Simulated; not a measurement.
# MgBr₂ seen along its three axes

MgBr₂ (space group P3̄m1, No. 164); a = 3.853 Å and c = 6.528 Å. Cell and atoms were relaxed with r²SCAN.

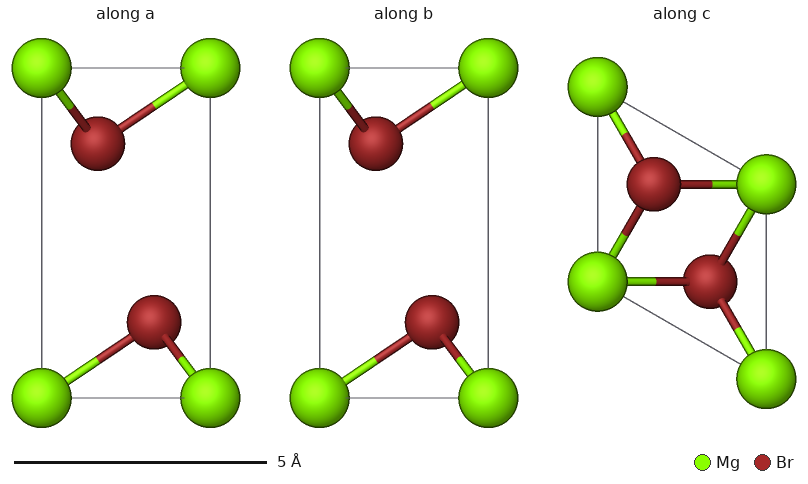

Down c the outline of the cell is a rhombus with angles of 60° and 120°, 3.85 Å on a side. The other two views show the cell's height c = 6.53 Å.

Atoms that lie behind one another merge in such a view: the 10 balls drawn show at 6 places down a, 6 places down b and 6 places down c.

Cost of the run (cell relaxation, r2SCAN, MgBr2, 3 atoms, k-mesh 8×8×4, cutoff 500 eV): 5.5 s of wall time on 4 threads of Arm Neoverse V2, shared host.
